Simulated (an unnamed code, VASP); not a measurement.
## SmS: VASP beside the unnamed code

One calculation is typed for both programs; each brings its own data sets and cutoff. How far apart do they land?

Program: the unnamed code. Level of theory: plane waves, with VASP 6.6.1 beside it; single point at PBEsol, DFT+U. Results are calculated unless marked as measured.

In doubt: a part-filled 4f shell, where there is one, can sit in one of many states, so energies may not be the lowest and differences between runs may mislead; derivatives with an open 4f shell can jump between states, which bears on forces and vibrations.

### Step 1. Starting point

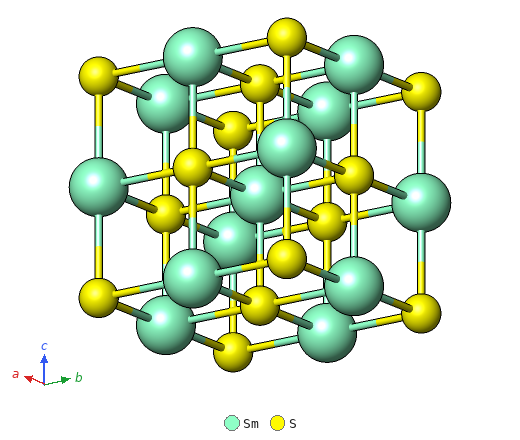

Start, viewed from a free direction; samarium green, sulfur yellow. This picture shows the conventional cell, with its axes. Some periodic images of atoms are drawn too.

Structure file:

```
Sm S
1.0
     0.00000    2.83100    2.83100
     2.83100    0.00000    2.83100
     2.83100    2.83100    0.00000
Sm S
1 1
Direct
  0.50000 0.50000 0.50000
  0.00000 0.00000 0.00000
```

### Step 2. VASP: single point, PBEsol, DFT+U

A single point gives forces, pressure and levels at one fixed geometry, so differences don't come from the geometry; what else differs is listed under the comparison.

Lines of VASP's logs that name or quote its potential files are left out.

Input file INCAR:

```
SYSTEM = SmS
PREC = Accurate
ENCUT = 450
EDIFF = 1E-05
NELM = 100
ISMEAR = 0
SIGMA = 0.05
LREAL = .FALSE.
ALGO = Normal
GGA = PS
NBANDS = 18
ISPIN = 2
MAGMOM = 5 0
LDAU = .TRUE.
LDAUTYPE = 2
LDAUL = 3 -1
LDAUU = 6 0
LDAUJ = 0 0
LDAUPRINT = 1
LASPH = .TRUE.
LMAXMIX = 6
LORBIT = 11
LWAVE = .FALSE.
LCHARG = .FALSE.
KPAR = 2
```

Input file POSCAR:

```
SmS
1.0
    0.0000000000      2.8310008525      2.8310008525
    2.8310008525      0.0000000000      2.8310008525
    2.8310008525      2.8310008525      0.0000000000
Sm S
1 1
Direct
    0.5000000000      0.5000000000      0.5000000000
    0.0000000000      0.0000000000      0.0000000000
```

Input file KPOINTS:

```
Automatic mesh
0
Gamma
6 6 6
0 0 0
```

PAW data sets: Sm and S (PBE family, release 64).

Launch:

```sh
> mpirun -np 2 vasp_std
```

Numbers of over 12 decimals in the logs are rounded to 6 here.

Output:

```text
[banner, memory and clock lines left out]
running    2 mpi-ranks, on    1 nodes
 distrk:  each k-point on    1 cores,    2 groups
 distr:  one band on    1 cores,    1 groups

 POSCAR found type information on POSCAR SmS
 POSCAR found :  2 types and       2 ions
|                                                                             |
|               ----> ADVICE to this user running VASP <----                  |
|                                                                             |
|     You enforced a specific xc type in the INCAR file but a different       |
|     [... a line on the potential file left out ...]
|     I HOPE YOU KNOW WHAT YOU ARE DOING!                                     |
|                                                                             |

 LDA part: xc-table for (Slater+PW92), standard interpolation
 POSCAR, INCAR and KPOINTS ok, starting setup
 FFT: planning ... GRIDC
 FFT: planning ... GRID_SOFT
 FFT: planning ... GRID
 WAVECAR not read
 entering main loop
       N       E                     dE             d eps       ncg     rms          rms(c)
DAV:   1     0.132246413427E+03    0.13225E+03   -0.73829E+03  1464   0.405E+03
DAV:   2     0.986301175895E+01   -0.12238E+03   -0.11140E+03  1484   0.336E+02
DAV:   3    -0.829209039979E+01   -0.18155E+02   -0.17763E+02  1924   0.129E+02
DAV:   4    -0.989810361978E+01   -0.16060E+01   -0.15623E+01  2252   0.308E+01
DAV:   5    -0.100233381703E+02   -0.12523E+00   -0.12490E+00  1996   0.745E+00    0.336E+01
DAV:   6    -0.183506571361E+02   -0.83273E+01   -0.29389E+01  1906   0.988E+01    0.528E+01
DAV:   7    -0.157017181253E+02    0.26489E+01   -0.26686E+00  1714   0.577E+01    0.204E+01
DAV:   8    -0.155182779615E+02    0.18344E+00   -0.91349E+00  1954   0.670E+01    0.113E+01
DAV:   9    -0.165335501859E+02   -0.10153E+01   -0.12015E+00  1950   0.212E+01    0.573E+00
DAV:  10    -0.170969442981E+02   -0.56339E+00   -0.14761E-01  2048   0.708E+00    0.363E+00
DAV:  11    -0.171154307054E+02   -0.18486E-01   -0.75028E-02  1926   0.584E+00    0.345E+00
DAV:  12    -0.171535952849E+02   -0.38165E-01   -0.10701E-01  1984   0.637E+00    0.395E+00
DAV:  13    -0.171715785400E+02   -0.17983E-01   -0.51558E-03  2140   0.107E+00    0.327E+00
DAV:  14    -0.171747528885E+02   -0.31743E-02   -0.19974E-03  2134   0.790E-01    0.222E+00
DAV:  15    -0.171751860799E+02   -0.43319E-03   -0.66514E-04  2152   0.523E-01    0.176E+00
DAV:  16    -0.171750720122E+02    0.11407E-03   -0.27839E-04  2082   0.323E-01    0.865E-01
DAV:  17    -0.171750999810E+02   -0.27969E-04   -0.30951E-04  2052   0.325E-01    0.446E-01
DAV:  18    -0.171750524454E+02    0.47536E-04   -0.19377E-04  2024   0.288E-01    0.207E-01
DAV:  19    -0.171750342592E+02    0.18186E-04   -0.40780E-05  1568   0.129E-01    0.196E-01
DAV:  20    -0.171750419967E+02   -0.77375E-05   -0.16893E-05  1322   0.109E-01
   1 F= -.17175042E+02 E0= -.17174712E+02  d E =-.659074E-03  mag=     5.9727
```

From OUTCAR (step 2):

```text
ion  position               nearest neighbor table
   1  0.500  0.500  0.500-   2 2.83   2 2.83   2 2.83   2 2.83   2 2.83   2 2.83
   2  0.000  0.000  0.000-   1 2.83   1 2.83   1 2.83   1 2.83   1 2.83   1 2.83

  LATTYP: Found a face centered cubic cell.
 ALAT       =     5.6620017050

 Subroutine GETGRP returns: Found 48 space group operations
 (whereof 48 operations were pure point group operations)

The static configuration has the point symmetry O_h .

 Found     16 irreducible k-points:

   k-points           NKPTS =     16   k-points in BZ     NKDIM =     16   number of bands    NBANDS=     18

   dimension x,y,z NGX =    28 NGY =   28 NGZ =   28
   dimension x,y,z NGXF=    56 NGYF=   56 NGZF=   56

   ENCUT  =  450.0 eV  33.07 Ry    5.75 a.u.   6.92  6.92  6.92*2*pi/ulx,y,z

   NELECT =      22.0000    total number of electrons

 k-points in reciprocal lattice and weights: Automatic mesh
   0.00000000  0.00000000  0.00000000       0.005
   0.16666667  0.00000000  0.00000000       0.037
   0.33333333  0.00000000  0.00000000       0.037
   0.50000000  0.00000000  0.00000000       0.019
   0.16666667  0.16666667  0.00000000       0.028
   0.33333333  0.16666667  0.00000000       0.111
   0.50000000  0.16666667  0.00000000       0.111
  -0.33333333  0.16666667  0.00000000       0.111
  -0.16666667  0.16666667  0.00000000       0.056
[...]
-0.33333333  0.33333333  0.16666667       0.111
  -0.33333333  0.50000000  0.16666667       0.056

atom =   1  type =  1  l = 3

 onsite density matrix

spin component  1

  0.9457  0.0000 -0.0159 -0.0000 -0.0000  0.0000  0.0000
  0.0000  0.0012 -0.0000  0.0000  0.0000  0.0000  0.0000
 -0.0159 -0.0000  0.9539  0.0000 -0.0000 -0.0000  0.0000
 -0.0000  0.0000  0.0000  0.9334 -0.0000  0.0000 -0.0000
 -0.0000  0.0000 -0.0000 -0.0000  0.9539 -0.0000  0.0159
  0.0000  0.0000 -0.0000  0.0000 -0.0000  0.9662  0.0000
  0.0000  0.0000  0.0000 -0.0000  0.0159  0.0000  0.9457

spin component  2

  0.0032 -0.0000  0.0015 -0.0000 -0.0000 -0.0000 -0.0000
 -0.0000 -0.0001 -0.0000 -0.0000 -0.0000 -0.0000  0.0000
  0.0015 -0.0000  0.0024  0.0000 -0.0000 -0.0000  0.0000
 -0.0000 -0.0000  0.0000  0.0044  0.0000 -0.0000  0.0000
 -0.0000 -0.0000 -0.0000  0.0000  0.0024  0.0000 -0.0015
 -0.0000 -0.0000 -0.0000 -0.0000  0.0000  0.0012 -0.0000
 -0.0000  0.0000  0.0000  0.0000 -0.0015 -0.0000  0.0032

 occupancies and eigenvectors

  o = -0.0001  v =  0.0000  0.0000  0.0000  0.0000  0.0000  0.0000  0.0000 -0.0000  1.0000  0.0000  0.0000 -0.0000  0.0000 -0.0000      0.0000  0.0000  0.0000  0.0000  0.0000  0.0000  0.0000  0.0000  0.0000  0.0000  0.0000  0.0000  0.0000  0.0000
  o =  0.0012  v =  0.0000  1.0000  0.0000 -0.0000  0.0000  0.0000 -0.0000  0.0000  0.0000  0.0000  0.0000  0.0000  0.0000  0.0000      0.0000  0.0000  0.0000  0.0000  0.0000  0.0000  0.0000  0.0000  0.0000  0.0000  0.0000  0.0000  0.0000  0.0000
  o =  0.0012  v =  0.0000  0.0000  0.0000  0.0000  0.0000  0.0000  0.0000  0.0011  0.0000 -0.0014 -0.0000  0.7903 -0.0240  0.6122      0.0000  0.0000  0.0000  0.0000  0.0000  0.0000  0.0000  0.0000  0.0000  0.0000  0.0000  0.0000  0.0000  0.0000
  o =  0.0012  v =  0.0000  0.0000  0.0000  0.0000  0.0000  0.0000  0.0000 -0.0025 -0.0000  0.0032  0.0000  0.0190  0.9997  0.0147      0.0000  0.0000  0.0000  0.0000  0.0000  0.0000  0.0000  0.0000  0.0000  0.0000  0.0000  0.0000  0.0000  0.0000
  o =  0.0012  v =  0.0000  0.0000  0.0000  0.0000  0.0000  0.0000  0.0000 -0.6124 -0.0000  0.7906 -0.0000  0.0014 -0.0041  0.0011      0.0000  0.0000  0.0000  0.0000  0.0000  0.0000  0.0000  0.0000  0.0000  0.0000  0.0000  0.0000  0.0000  0.0000
  o =  0.0044  v =  0.0000  0.0000  0.0000  0.0000  0.0000  0.0000  0.0000 -0.0003 -0.0000 -0.0002  0.0034  0.6124  0.0000 -0.7906      0.0000  0.0000  0.0000  0.0000  0.0000  0.0000  0.0000  0.0000  0.0000  0.0000  0.0000  0.0000  0.0000  0.0000
  o =  0.0044  v =  0.0000  0.0000  0.0000  0.0000  0.0000  0.0000  0.0000  0.0013 -0.0000  0.0010  1.0000 -0.0021 -0.0000  0.0027      0.0000  0.0000  0.0000  0.0000  0.0000  0.0000  0.0000  0.0000  0.0000  0.0000  0.0000  0.0000  0.0000  0.0000
  o =  0.0044  v =  0.0000  0.0000  0.0000  0.0000  0.0000  0.0000  0.0000 -0.7906  0.0000 -0.6124  0.0017 -0.0002  0.0000  0.0003      0.0000  0.0000  0.0000  0.0000  0.0000  0.0000  0.0000  0.0000  0.0000  0.0000  0.0000  0.0000  0.0000  0.0000
  o =  0.9334  v = -0.0061 -0.0000 -0.0047  0.7125  0.4297 -0.0000 -0.5547  0.0000  0.0000  0.0000  0.0000  0.0000  0.0000  0.0000      0.0000  0.0000  0.0000  0.0000  0.0000  0.0000  0.0000  0.0000  0.0000  0.0000  0.0000  0.0000  0.0000  0.0000
  o =  0.9334  v = -0.7905  0.0000 -0.6124 -0.0040 -0.0042  0.0000  0.0054  0.0000  0.0000  0.0000  0.0000  0.0000  0.0000  0.0000      0.0000  0.0000  0.0000  0.0000  0.0000  0.0000  0.0000  0.0000  0.0000  0.0000  0.0000  0.0000  0.0000  0.0000
  o =  0.9334  v = -0.0016 -0.0000 -0.0013 -0.7017  0.4363 -0.0000 -0.5632  0.0000  0.0000  0.0000  0.0000  0.0000  0.0000  0.0000      0.0000  0.0000  0.0000  0.0000  0.0000  0.0000  0.0000  0.0000  0.0000  0.0000  0.0000  0.0000  0.0000  0.0000
  o =  0.9662  v =  0.0048  0.0000 -0.0062 -0.0000  0.0712 -0.9959  0.0551  0.0000  0.0000  0.0000  0.0000  0.0000  0.0000  0.0000      0.0000  0.0000  0.0000  0.0000  0.0000  0.0000  0.0000  0.0000  0.0000  0.0000  0.0000  0.0000  0.0000  0.0000
  o =  0.9662  v = -0.6123 -0.0000  0.7905 -0.0000 -0.0026 -0.0082 -0.0020  0.0000  0.0000  0.0000  0.0000  0.0000  0.0000  0.0000      0.0000  0.0000  0.0000  0.0000  0.0000  0.0000  0.0000  0.0000  0.0000  0.0000  0.0000  0.0000  0.0000  0.0000
  o =  0.9662  v = -0.0024 -0.0000  0.0031 -0.0000  0.7874  0.0900  0.6099  0.0000  0.0000  0.0000  0.0000  0.0000  0.0000  0.0000      0.0000  0.0000  0.0000  0.0000  0.0000  0.0000  0.0000  0.0000  0.0000  0.0000  0.0000  0.0000  0.0000  0.0000

 average (electrostatic) potential at core
       1 -37.0699       2 -86.7549

 E-fermi :   4.6844

 spin component 1
 k-point     1 :       0.0000    0.0000    0.0000
  band No.  band energies     occupation
    ...
      7       2.1607      1.00000
      8       2.1607      1.00000
      9       3.8158      1.00000
     10       3.8158      1.00000
     11       3.8158      1.00000
     12       4.9916      0.00000
     13       4.9916      0.00000
     14       4.9917      0.00000
     15       6.1805      0.00000
     16       6.1805      0.00000
    ...

 k-point     2 :       0.1667    0.0000    0.0000
  band No.  band energies     occupation
    ...
     10       3.7559      1.00000
     11       3.8174      1.00000
     12       4.4878      1.00000
     13       4.5720      0.99926
     14       4.5720      0.99926
     15       6.4441      0.00000
     16       6.7934      0.00000
     17       6.7934      0.00000
     18       8.3996      0.00000

 k-point     3 :       0.3333    0.0000    0.0000
  band No.  band energies     occupation
    ...
     10       3.6722      1.00000
     11       3.8208      1.00000
     12       4.1984      1.00000
     13       4.2840      1.00000
     14       4.2840      1.00000
     15       7.1881      0.00000
     16       8.2504      0.00000
     17       8.2504      0.00000
     18       9.7445      0.00000

 k-point     4 :       0.5000    0.0000    0.0000
  band No.  band energies     occupation
    ...
     10       3.6410      1.00000
     11       3.8224      1.00000
     12       4.1390      1.00000
     13       4.2149      1.00000
     14       4.2149      1.00000
     15       8.4097      0.00000
     16       9.0833      0.00000
     17       9.5207      0.00000
     18       9.5905      0.00000

 k-point     5 :       0.1667    0.1667    0.0000
  band No.  band energies     occupation
    ...
      8       2.0479      1.00000
      9       3.7737      1.00000
     10       3.7769      1.00000
     11       3.7769      1.00000
     12       4.4070      1.00000
     13       4.7078      0.25467
     14       4.7078      0.25466
     15       5.3565      0.00000
     16       7.5845      0.00000
     17       7.6298      0.00000
    ...

 k-point     6 :       0.3333    0.1667    0.0000
  band No.  band energies     occupation
    ...
     10       3.7237      1.00000
     11       3.8065      1.00000
     12       4.2508      1.00000
     13       4.2715      1.00000
     14       4.4342      1.00000
     15       5.7386      0.00000
     16       8.5942      0.00000
     17       8.6415      0.00000
     18       9.2434      0.00000

  Total        1.9850300      1.9850300      1.9850300      0.0000000      0.0000000      0.0000000
  in kB       70.0854182     70.0854182     70.0854182      0.0000000      0.0000000      0.0000000
  external PRESSURE =      70.0854182 kB  Pullay stress =       0.0000000 kB

  energy-cutoff  :      450.00
  volume of cell :       45.38
      direct lattice vectors                 reciprocal lattice vectors
     0.000000000  2.831000852  2.831000852    -0.176615984  0.176615984  0.176615984
     2.831000852  0.000000000  2.831000852     0.176615984 -0.176615984  0.176615984
     2.831000852  2.831000852  0.000000000     0.176615984  0.176615984 -0.176615984

 POSITION                                       TOTAL-FORCE (eV/Angst)
 -----------------------------------------------------------------------------------
      2.83100      2.83100      2.83100        -0.000000     -0.000000     -0.000000
      0.00000      0.00000      0.00000         0.000000      0.000000      0.000000
 -----------------------------------------------------------------------------------
    total drift:                                0.000000      0.000000      0.000000

  FREE ENERGIE OF THE ION-ELECTRON SYSTEM (eV)
  ---------------------------------------------------
  free  energy   TOTEN  =       -17.1750419967 eV

  energy  without entropy=      -17.1743829230  energy(sigma->0) =      -17.17471246

 total charge
# of ion       s       p       d       f       tot
--------------------------------------------------
    1        2.025   5.684   0.376   5.706  13.792
    2        1.317   2.463   0.000   0.000   3.780
--------------------------------------------------
tot          3.343   8.147   0.376   5.706  17.572

 magnetization (x)
# of ion       s       p       d       f       tot
--------------------------------------------------
    1       -0.016  -0.085   0.082   5.675   5.655
    2       -0.009  -0.075   0.000   0.000  -0.084
--------------------------------------------------
tot         -0.026  -0.161   0.082   5.675   5.571

[... 6 further parts left out ...]
```

The run ends at a pressure of 7.01 GPa.

(Continued in part 2 of 2.)

[Lines on the potential files, build, host, timing and source positions are cut from VASP's logs without a mark.]

[Logs are printed without paths, hosts, clocks, repeated set-up lines and the standing remarks that a program may print on its own settings, such as how far it seeks lower states.]

[Hosts, paths, dates, database ids (printed as entryN), source tags and the programs' standing remarks are cut or masked in the printed files.]
